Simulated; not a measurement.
# SnO2: candidate structures, part 3 of 3

2 trial structures of SnO2 are relaxed, then compared.

DFT r2SCAN, scalar-relativistic, plane waves, PAW. Earlier steps stand in the parts before.

## 7. The relaxation (candidate B)

Input file input.yaml:

```yaml
crystal:
  lattice:
    - [4.7596115875, 0.0, 0.0]
    - [0.0, 4.7596115875, 0.0]
    - [0.0, 0.0, 3.2006894321]
  atoms:
    - { symbol: Sn, position: [0.5, 0.5, 0.5] }
    - { symbol: Sn, position: [0.0, 0.0, 0.0] }
    - { symbol: O, position: [0.3059029608, 0.3059029608, 0.0] }
    - { symbol: O, position: [0.8059029608, 0.1940970392, 0.5] }
    - { symbol: O, position: [0.1940970392, 0.8059029608, 0.5] }
    - { symbol: O, position: [0.6940970392, 0.6940970392, 0.0] }
basis:
  ecutwfc: 500
kpoints:
  mp_grid: { grid: [6, 6, 8] }
hamiltonian:
  xc: r2scan
scf:
  occupations: { method: gaussian, width: 0.02 }
output:
  forces: true
  stress: true
  eigenvalues: true
relax:
  adjacent_minimum: "off"
  f_tol: 0.01
  max_steps: 80
  cell: { stress_tol: 0.05 }
```

Command:

```bash
dft run input.yaml --threads 1 --pin off --max-ram 2560MiB --backend cpu --events-out ev --progress --plain --runs-dir out
```

Standard output (excerpt; [...] marks lines left out):

```text
Warning: RAYON_NUM_THREADS=1 ignored (pool sized by the plan → 1); use --threads N
[...]
Pseudopotentials: kind: paw
Pseudopotential: Sn, paw, valence charge 14, recommended cutoff 500 eV (meta_gga), Sn.paw
Pseudopotential: O, paw, valence charge 6, recommended cutoff 500 eV (meta_gga), O.paw
Functional definition: r2SCAN
[...]
Crystal: 6 atoms, lattice volume = 72.508 Å³
[...]
  cell:  # Å, volume = 72.5081 Å³
    - [4.7596115875, 0.0, 0.0]
    - [0.0, 4.7596115875, 0.0]
    - [0.0, 0.0, 3.2006894321]
  atoms:
    - { symbol: Sn, position: [0.5, 0.5, 0.5] }
    - { symbol: Sn, position: [0.0, 0.0, 0.0] }
    - { symbol: O, position: [0.3059029608, 0.3059029608, 0.0] }
    - { symbol: O, position: [0.8059029608, 0.1940970392, 0.5] }
    - { symbol: O, position: [0.1940970392, 0.8059029608, 0.5] }
    - { symbol: O, position: [0.6940970392, 0.6940970392, 0.0] }
```

It took 27 s on 1 thread of Arm Neoverse V2, shared host; peak memory 0.54 GiB.

Step by step:

| step | E - E(step 1) (eV/cell) | largest force component (eV/Å) | pressure (GPa) | volume (Å³) |
| --- | --- | --- | --- | --- |
| 1 | 0.0000 | 0.0005 | 0.03 | 72.51 |
| 2 | 0.0000 | 0.0005 | 0.03 | 72.51 |

Step 1 is the start. Step 2 repeats the geometry before it on a plane-wave basis chosen anew for that cell, so its energy need not be comparable with the rows above.

|  | before | after | change |
| --- | --- | --- | --- |
| a (Å) | 4.760 | 4.760 | 0.0 % |
| b (Å) | 4.760 | 4.760 | 0.0 % |
| c (Å) | 3.201 | 3.201 | 0.0 % |
| volume (Å³/atom) | 12.08 | 12.08 | 0.0 % |
| shortest distance (Å) | 2.059 | 2.059 | 0.0 % |
| space group (0.01 Å) | P4_2/mnm | P4_2/mnm | same |

Forces and stress were held to the start's 16 operations: a distortion of lower symmetry was not tested.

## 8. What came out

What follows sums up all 3 parts. Changes of volume or cell count from the first structure of part 1.

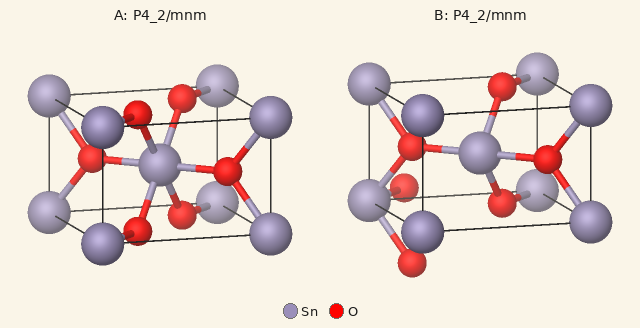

The relaxed structures, one cell each, at one scale.

Formation energies count from the elements, computed with the same settings in runs not shown here.

| candidate | start | space group at the end | atoms | volume (Å³/atom) | energy above the lowest (meV/atom) | gap on the mesh (eV) | formation energy (eV/atom) |
| --- | --- | --- | --- | --- | --- | --- | --- |
| B | structure listed in a database for this formula (Pnnm, No. 58) | P4_2/mnm | 6 | 12.08 | 0.0 | 1.77 | -1.869 |
| A | structure listed in a database for this formula (P4_2/mnm, No. 136) | P4_2/mnm | 6 | 12.08 | 0.0 | 1.77 | -1.869 |

What this shows: B and A end within 0.1 meV/atom of each other in the same space group, most likely the same structure. The ranking holds among these candidates alone. Candidate B ended in another space group than at the start: Pnnm to P4_2/mnm. With -1.87 eV/atom the lowest lies under the elements, which doesn't yet make it stable against other compounds of them.

The gaps are Kohn-Sham values of a semilocal functional, not quasiparticle or optical gaps. Such gaps usually fall short of the measured ones.
